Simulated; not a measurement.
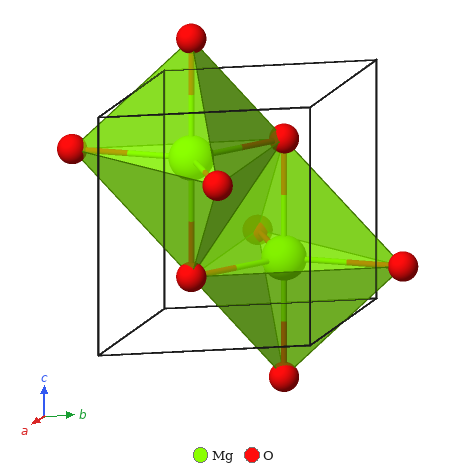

Structure drawing (polyhedral), viewed slightly off an axis. Lines trace the edges of the simulation cell. Some atoms of the next cells are drawn as well.

Full input:
```yaml
crystal:
  lattice:
    - [3.6087148619, 0.0, 0.0]
    - [-1.804357431, 3.1252387454, 0.0]
    - [0.0, 0.0, 4.0739662132]
  atoms:
    - { symbol: Mg, position: [0.66666667, 0.33333333, 0.75] }
    - { symbol: Mg, position: [0.33333333, 0.66666667, 0.25] }
    - { symbol: O, position: [0.66666667, 0.33333333, 0.25] }
    - { symbol: O, position: [0.33333333, 0.66666667, 0.75] }
basis:
  ecutwfc: 420
kpoints:
  mp_grid: { grid: [9, 9, 6] }
hamiltonian:
  xc: pbesol
scf:
  occupations: { method: gaussian, width: 0.02 }
output:
  forces: true
  stress: true
  eigenvalues: true
```
Run as:
```sh
dft run input.yaml --threads 1 --pin off --max-ram 1331MiB --backend cpu --events-out ev --progress --plain --runs-dir out
```

Results below were computed with DFT PBEsol, scalar-relativistic, plane waves, PAW; the settings were a cutoff energy of 420 eV, a 9×9×6 k-point grid, Gaussian smearing of 0.02 eV, no spin polarisation.

What is the electronic character?

An insulator at this level, with a gap of 3.19 eV on the k-mesh (the true edges may lie between mesh points, so the gap can be somewhat smaller).

State the hydrostatic pressure.

The computed pressure is -3.0 GPa (stretched: it would shrink). The stress isn't hydrostatic: its largest component is 6.3 GPa.

Its origin is a structure listed in the Materials Project. The cell was then strained or its atoms displaced on purpose. It was the input of a calculation with the program.

The PBEsol single point behind this (4 atoms in its input) needed 1.8 s of wall time on one thread (processor not recorded). The program was a development build.
